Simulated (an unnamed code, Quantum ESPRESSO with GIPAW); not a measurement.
**89Y and 19F NMR of YOF, calculated**

The task is to compute the NMR parameters of YOF site by site.

**The experiment.** The 89Y shift is 125.6 ppm against aqueous Y3+, in “Recent progress in solid-state NMR of spin-½ low-γ nuclei applied to inorganic materials” (Recent progress in solid-state NMR of spin-½ low-γ nuclei applied to inorganic materials, 2023), quoting earlier work.

Calculated with Quantum ESPRESSO with GIPAW 8.0dev (patched build); DFT, PBEsol, plane-wave PAW (pslibrary 1.0.0 recipes), scalar-relativistic, GIPAW; a patched development version of the program.

### 1. The structure

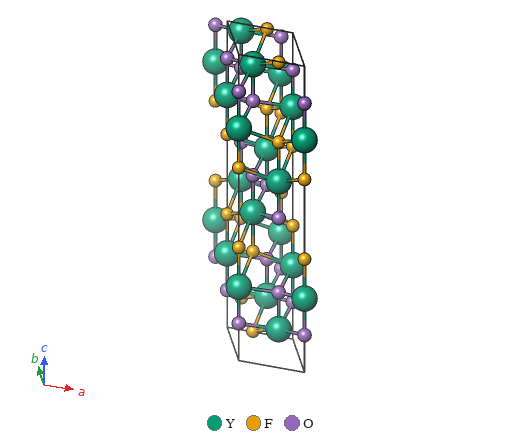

The cell as given, from a free direction (yttrium teal, fluorine orange, oxygen purple). 1×2×1 cells are drawn. This picture shows the conventional cell, with its axes. Some periodic images of atoms are drawn too.

The cell is an entry of the Crystallography Open Database.

This structure had its atoms and cell relaxed beforehand (DFT, PBEsol, plane-wave PAW, default files (PAW set soft_2), scalar-relativistic, the unnamed code), starting from the database entry, since shieldings follow bond lengths closely.

### 2. The SCF step

The shielding is a linear response of the occupied states, which this run provides. It is converged far beyond what an energy needs, since the response uses the wavefunctions themselves. No empty states are asked for: the response is solved without them. The mesh has a spacing of 0.40 Å⁻¹ at most. The PAW files were made with ld1.x from the pslibrary 1.0.0 recipes, with GIPAW reconstruction switched on (the recipe of F slightly mended, as the packaged one fails to give a sound file).

File scf.in:

```
&control
  calculation = 'scf'
  prefix = 'x'
  outdir = './tmp/'
  pseudo_dir = './'
/
&system
  ibrav = 0
  nat = 6
  ntyp = 3
  ecutwfc = 55
  ecutrho = 330
  nbnd = 24
/
&electrons
  conv_thr = 1.0d-10
  mixing_beta = 0.7
  electron_maxstep = 100
/
ATOMIC_SPECIES
  Y 88.906 Y.pbesol-spn-kjpaw_psl.1.0.0-gipaw.UPF
  F 18.998 F.pbesol-n-kjpaw_psl.1.0.0-gipaw.UPF
  O 15.999 O.pbesol-n-kjpaw_psl.1.0.0-gipaw.UPF
CELL_PARAMETERS angstrom
  1.88689037 1.08939666 6.27418420
  -1.88689037 1.08939666 6.27418420
  0.00000000 -2.17879332 6.27418420
ATOMIC_POSITIONS crystal
  Y 0.75874431 0.75874431 0.75874431
  Y 0.24125569 0.24125569 0.24125569
  F 0.63012080 0.63012080 0.63012080
  F 0.36987920 0.36987920 0.36987920
  O 0.87845454 0.87845454 0.87845454
  O 0.12154546 0.12154546 0.12154546
K_POINTS automatic
  5 5 5 0 0 0
```

On the command line:

```
mpirun -np 4 pw.x -nk 4 -in scf.in > scf.out
```

Output:

```text
using ibrav=0 with symmetry is DISCOURAGED, use correct ibrav instead

     bravais-lattice index     =            0
     lattice parameter (alat)  =      12.5510  a.u.
     unit-cell volume          =     522.2011 (a.u.)^3
     number of atoms/cell      =            6
     number of atomic types    =            3
     number of electrons       =        48.00
     number of Kohn-Sham states=           24
     kinetic-energy cutoff     =      55.0000  Ry
     charge density cutoff     =     330.0000  Ry
     scf convergence threshold =      1.0E-10
     mixing beta               =       0.7000
     number of iterations used =            8  plain     mixing
     Exchange-correlation= SLA-PW-PSX-PSC
                           (   1   4  10   8   0   0   0)
[...]
Y                11.00    88.90600     Y ( 1.00)
     F                 7.00    18.99800     F ( 1.00)
     O                 6.00    15.99900     O ( 1.00)

     12 Sym. Ops., with inversion, found
[...]
number of k points=    19
[...]
Dense  grid:    52923 G-vectors     FFT dimensions: (  75,  75,  75)

     Smooth grid:    28747 G-vectors     FFT dimensions: (  60,  60,  60)

     Check: negative core charge=   -0.000004

     Initial potential from superposition of free atoms

     starting charge      47.9925, renormalised to      48.0000
     Starting wfcs are   42 randomized atomic wfcs

     Self-consistent Calculation

     iteration #  1     ecut=    55.00 Ry     beta= 0.70
     Davidson diagonalization with overlap
     ethr =  1.00E-02,  avg # of iterations =  1.0

     total energy              =    -757.38490768 Ry
     estimated scf accuracy    <       1.52146898 Ry

     iteration #  2     ecut=    55.00 Ry     beta= 0.70
     Davidson diagonalization with overlap
     ethr =  3.17E-03,  avg # of iterations =  5.0

     total energy              =    -757.84603034 Ry
     estimated scf accuracy    <       2.13411884 Ry

     iteration #  3     ecut=    55.00 Ry     beta= 0.70
     Davidson diagonalization with overlap
     ethr =  3.17E-03,  avg # of iterations =  5.6

     total energy              =    -758.11981661 Ry
     estimated scf accuracy    <       0.07085799 Ry

[...]
total energy              =    -758.19538382 Ry
[...]
iteration # 21     ecut=    55.00 Ry     beta= 0.70
     Davidson diagonalization with overlap
     ethr =  9.70E-12,  avg # of iterations =  3.1

     total energy              =    -758.19538382 Ry
     estimated scf accuracy    <          3.9E-10 Ry

     iteration # 22     ecut=    55.00 Ry     beta= 0.70
     Davidson diagonalization with overlap
     ethr =  8.14E-13,  avg # of iterations =  5.8

     End of self-consistent calculation
     [one-electron energies left out]

!    total energy              =    -758.19538382 Ry
     total all-electron energy =    -14233.134679 Ry
     estimated scf accuracy    <          5.6E-11 Ry

     The total energy is the sum of the following terms:
     one-electron contribution =     -72.52884276 Ry
     hartree contribution      =      67.71639231 Ry
     xc contribution           =     -69.66296704 Ry
     ewald contribution        =    -249.74305260 Ry
     one-center paw contrib.   =    -433.97691373 Ry

     convergence has been achieved in  22 iterations
[...]
JOB DONE.
```

It converged in 22 cycles to an estimated accuracy of 6e-11 Ry, on 19 irreducible k-points.

### 3. Shieldings

The job finds the current that a weak uniform field induces (applied as a long wave, q_gipaw) and the field that this current makes at each nucleus. On atoms with p or d valence electrons much of the paramagnetic part arises close to the nucleus, where the PAW partial waves rebuild the true states. pawproj makes the reconstruction use the PAW data sets' own projectors.

File nmr.in:

```
&inputgipaw
  job = 'nmr'
  prefix = 'x'
  tmp_dir = './tmp/'
  restart_mode = 'from_scratch'
  verbosity = 'low'
  q_gipaw = 0.01
  spline_ps = .true.
  conv_threshold = 1.0d-11
  use_nmr_macroscopic_shape = .false.
  pawproj(1) = .true.
  pawproj(2) = .true.
  pawproj(3) = .true.
/
```

On the command line:

```
mpirun -np 4 gipaw.x -in nmr.in > nmr.out
```

Output:

```text
[banner, memory and clock lines left out]
[a note of our patched build left out]

     Parallelizing q-star over 1 images

     IMPORTANT: XC functional enforced from input :
     Exchange-correlation= PBESOL
                           (   1   4  10   8   0   0   0)
     Any further DFT definition will be discarded
     Please, verify this is what you really want

     Check: negative core charge=   -0.000004
[...]
projs nearly linearly dependent: l=0  n1,n2= 1, 2  s=  0.99281050
[...]
WARNING: some symmetry operations do not permute x, y and z, so the susceptibility and the shape term are
     wrong: all shieldings move alike (in wurtzite BN nosym gave 13 and 6 ppm more at 3 and 6 points an axis).
     Run pw.x with nosym, and raise the mesh until the susceptibility stays

     alpha_pv=     78.8130 eV

     spline_ps is .false., expect some extrapolation errors

     q-space interpolation up to    66.00 Rydberg

     GIPAW job: nmr
     NMR macroscopic correction: no
[...]
Computing the magnetic susceptibility     isolve=0    ethr=  0.1000E-10
     Starting from scratch
     k-point #    1 of    19      pool #  1
[...]
End of magnetic susceptibility calculation

     f-sum rule (1st term):
           -47.8052         -0.0000          0.0000
            -0.0000        -47.8052         -0.0000
            -0.0000          0.0000        -47.8101

     f-sum rule (2nd term):
            -1.1405          0.0000          0.0000
            -0.0000         -1.1405         -0.0000
            -0.0000          0.0000         -1.1356

     f-sum rule (should be   -48.9390):
           -48.9457         -0.0000          0.0000
            -0.0000        -48.9457         -0.0000
            -0.0000          0.0000        -48.9457

[... susceptibilities left out ...]
     Contributions to the NMR chemical shifts: -------------------------------

     Macroscopic shape contribution in ppm:                    0.00
             0.0000          0.0000          0.0000
             0.0000          0.0000          0.0000
             0.0000          0.0000          0.0000

     Core contribution in ppm:

     Atom  1  Y   pos: (  0.000000 -0.000000  2.150270)  core sigma:        3553.05
     Atom  2  Y   pos: (  0.000000 -0.000000  0.683715)  core sigma:        3553.05
     Atom  3  F   pos: (  0.000000  0.000000  1.785753)  core sigma:         305.83
     Atom  4  F   pos: ( -0.000000  0.000000  1.048232)  core sigma:         305.83
     Atom  5  O   pos: (  0.000000 -0.000000  2.489527)  core sigma:         270.50
     Atom  6  O   pos: ( -0.000000  0.000000  0.344458)  core sigma:         270.50

     Bare contribution in ppm:

     Atom  1  Y   pos: (  0.000000 -0.000000  2.150270)  bare sigma:          63.22
[...]
Atom  2  Y   pos: (  0.000000 -0.000000  0.683715)  bare sigma:          63.22
[...]
Atom  3  F   pos: (  0.000000  0.000000  1.785753)  bare sigma:          72.70
[...]
Atom  4  F   pos: ( -0.000000  0.000000  1.048232)  bare sigma:          72.70
[...]
Atom  5  O   pos: (  0.000000 -0.000000  2.489527)  bare sigma:         -65.77
[...]
Atom  6  O   pos: ( -0.000000  0.000000  0.344458)  bare sigma:         -65.77
[...]
Diamagnetic contribution in ppm:

     Atom  1  Y   pos: (  0.000000 -0.000000  2.150270)  dia sigma:         -28.22
[...]
Atom  2  Y   pos: (  0.000000 -0.000000  0.683715)  dia sigma:         -28.22
[...]
Atom  3  F   pos: (  0.000000  0.000000  1.785753)  dia sigma:          43.22
[...]
Atom  4  F   pos: ( -0.000000  0.000000  1.048232)  dia sigma:          43.22
[...]
Atom  5  O   pos: (  0.000000 -0.000000  2.489527)  dia sigma:          17.60
[...]
Atom  6  O   pos: ( -0.000000  0.000000  0.344458)  dia sigma:          17.60
[...]
Paramagnetic contribution in ppm:

     Atom  1  Y   pos: (  0.000000 -0.000000  2.150270)  para sigma:       -2030.09
[...]
Atom  2  Y   pos: (  0.000000 -0.000000  0.683715)  para sigma:       -2030.09
[...]
Atom  3  F   pos: (  0.000000  0.000000  1.785753)  para sigma:          85.98
[...]
Atom  4  F   pos: ( -0.000000  0.000000  1.048232)  para sigma:          85.98
[...]
Atom  5  O   pos: (  0.000000 -0.000000  2.489527)  para sigma:        -212.83
[...]
Atom  6  O   pos: ( -0.000000  0.000000  0.344458)  para sigma:        -212.83
[...]
Paramagnetic US occ-occ contribution in ppm:

     Atom  1  Y   pos: (  0.000000 -0.000000  2.150270)  para_oo sigma:          -8.10
[...]
Atom  2  Y   pos: (  0.000000 -0.000000  0.683715)  para_oo sigma:          -8.10
[...]
Atom  3  F   pos: (  0.000000  0.000000  1.785753)  para_oo sigma:           0.02
[...]
Atom  4  F   pos: ( -0.000000  0.000000  1.048232)  para_oo sigma:           0.02
[...]
Atom  5  O   pos: (  0.000000 -0.000000  2.489527)  para_oo sigma:           0.50
[...]
Atom  6  O   pos: ( -0.000000  0.000000  0.344458)  para_oo sigma:           0.50
[...]
Paramagnetic US L_R Q_R contribution in ppm:

     Atom  1  Y   pos: (  0.000000 -0.000000  2.150270)  para_lq sigma:         926.99
[...]
Atom  2  Y   pos: (  0.000000 -0.000000  0.683715)  para_lq sigma:         926.99
[...]
Atom  3  F   pos: (  0.000000  0.000000  1.785753)  para_lq sigma:        -307.68
[...]
Atom  4  F   pos: ( -0.000000  0.000000  1.048232)  para_lq sigma:        -307.68
[...]
Atom  5  O   pos: (  0.000000 -0.000000  2.489527)  para_lq sigma:        -214.82
[...]
Atom  6  O   pos: ( -0.000000  0.000000  0.344458)  para_lq sigma:        -214.82
[...]
Total NMR chemical shifts in ppm: ---------------------------------------
     (adopting the Simpson convention for anisotropy and asymmetry)-----------

     Atom  1  Y   pos: (  0.000000 -0.000000  2.150270)  Total sigma:        2476.85
          2549.6087         -0.0000          0.0000
            -0.0000       2549.6087          0.0000
             0.0000          0.0000       2331.3419

     Y       1    anisotropy:   -218.27    eta:    0.0000
[...]
Atom  2  Y   pos: (  0.000000 -0.000000  0.683715)  Total sigma:        2476.85
[... its tensor is left out ...]
     Atom  3  F   pos: (  0.000000  0.000000  1.785753)  Total sigma:         200.07
           173.2868         -0.0000          0.0000
            -0.0000        173.2868         -0.0000
             0.0000         -0.0000        253.6316

     F       3    anisotropy:     80.34    eta:    0.0000
[...]
Atom  4  F   pos: ( -0.000000  0.000000  1.048232)  Total sigma:         200.07
[... its tensor is left out ...]
     Atom  5  O   pos: (  0.000000 -0.000000  2.489527)  Total sigma:        -204.81
          -171.5358         -0.0000          0.0000
             0.0000       -171.5358         -0.0000
            -0.0000         -0.0000       -271.3699

     O       5    anisotropy:    -99.83    eta:    0.0000
[...]
Atom  6  O   pos: ( -0.000000  0.000000  0.344458)  Total sigma:        -204.81
[... its tensor is left out ...]
```

The f-sum rule is met to 0.0067 of 48.9 (0.01 %). Converged shieldings require that this miss be small, but a small miss does not prove them. gipaw.x warns that with these symmetry operations the susceptibility and the shape term are unreliable; the other terms are not touched.

From the symmetric part of each tensor, with principal values σ11 ≤ σ22 ≤ σ33: σ_iso is their mean, the span is σ33 − σ11 and the skew 3(σ_iso − σ22)/span. (gipaw.x prints an anisotropy in another convention.)

```csv
site,atom no.,atoms in cell,σ_iso (ppm),span (ppm),skew
Y,1,2,2476.9,218.3,-1.00
F,3,2,200.1,80.3,1.00
O,5,2,-204.8,99.8,-1.00
```

The macroscopic shape term is switched off. For a spherical sample the valence susceptibility of this run would add about 7 ppm to every site, a rough estimate, since the susceptibility converges slowly and lacks part of the PAW terms, above all in hexagonal and trigonal cells. Differences within the crystal don't depend on it, but shieldings of different compounds can't be compared to better than a few ppm without it.

An axis of order three or more runs through Y, F and O, so two principal values coincide and the skew is ±1. In this run the largest span among the lighter atoms is that of O (site symmetry 3m), with principal values -271.4, -171.5 and -171.5 ppm.

### 4. Quadrupolar couplings

17O has a quadrupole moment, which couples to the field gradient and broadens the lines. The gradient is a property of the ground-state density and needs no response; it is taken from a second code that counts the whole PAW charge. C_Q = eQV_zz/h, with Q = -0.02558 barn for 17O.

This step: DFT, PBEsol, plane-wave PAW, default files (PAW set soft_2), scalar-relativistic, field gradients (unnamed code), on the same atoms.

File input.yaml:

```yaml
crystal:
  lattice:
    - [1.8868903663, 1.0893966609, 6.2741842012]
    - [-1.8868903663, 1.0893966609, 6.2741842012]
    - [0.0, -2.1787933218, 6.2741842012]
  atoms:
    - { symbol: "Y", position: [0.7587443104, 0.7587443104, 0.7587443104] }
    - { symbol: "Y", position: [0.2412556896, 0.2412556896, 0.2412556896] }
    - { symbol: F, position: [0.6301208024, 0.6301208024, 0.6301208024] }
    - { symbol: F, position: [0.3698791976, 0.3698791976, 0.3698791976] }
    - { symbol: O, position: [0.8784545413, 0.8784545413, 0.8784545413] }
    - { symbol: O, position: [0.1215454587, 0.1215454587, 0.1215454587] }
kpoints:
  mp_grid: { grid: [5, 5, 5] }
scf:
  occupations: { method: fixed }
hamiltonian:
  xc: pbesol
output:
  forces: false
  stress: false
  efg: { quadrupole_moments_barn: { O: -0.02558 } }
```

On the command line:

```
dft run input.yaml --threads 4 --pin off --max-ram 8192MiB --backend cpu --events-out ev --progress --plain --runs-dir out
```

Output:

```text
[... set-up, SCF cycles and energies left out ...]
--- PAW observables at the nuclei: V_zz in 10²¹ V/m², potentials from the cell's mean, atoms counted from 1 ---
  atom   1  Y  V_zz =    +1.609737   η = 0.0000   by run symmetry: allowed
  atom   2  Y  V_zz =    +1.609737   η = 0.0000   by run symmetry: allowed
  atom   3  F  V_zz =    +1.108619   η = 0.0000   by run symmetry: allowed
  atom   4  F  V_zz =    +1.108619   η = 0.0000   by run symmetry: allowed
  atom   5  O  V_zz =    -0.568295   η = 0.0000   by run symmetry: allowed   C_q = +0.3515 MHz
  atom   6  O  V_zz =    -0.568295   η = 0.0000   by run symmetry: allowed   C_q = +0.3515 MHz
[the lines on potentials at the nuclei are left out]
```

Run time: 2 s. Hardware: 4 threads; peak memory 0.4 GiB; 4.8 s of CPU time.

gipaw.x (job efg) gives them too; on PAW files it lacks the augmentation charge of neighbouring atoms. V_zz in 10²¹ V/m²:

```csv
site,unnamed code,gipaw.x,"η_Q, first","η_Q, second"
Y,1.610,1.643,0.00,0.00
F,1.109,0.835,0.00,0.00
O,-0.568,-0.321,0.00,0.00
```

Among gradients over 0.05 the ratio is farthest from one on O, by 44 %; the first column is used below.

Among nuclei of half-integer spin the second-order effect is largest for 17O on O (spin 5/2, C_Q 0.35 MHz): at 9.4 T it moves the centre of gravity of the MAS line by -0.25 ppm from δ_iso, and by a quarter of that at twice the field, by δ_Q = −(3/40)(C_Q/ν0)²(1 + η²/3)[I(I+1) − 3/4]/[I²(2I−1)²] × 10⁶ ppm with ν0 = 54.3 MHz.

(Continued in part 2 of 2.)

[Banner, clock, file and message-heading lines were taken out of the pw.x and gipaw.x logs.]

[Logs are printed without paths, hosts, clocks, repeated set-up lines and the standing remarks that a program may print on its own settings, such as how far it seeks lower states.]

[Hosts, paths, dates, database ids (printed as entryN), source tags and the programs' standing remarks are cut or masked in the printed files.]

[Where no reference line passes its bar on scatter, no shift is given, so a measured shift of this compound may stand uncompared.]
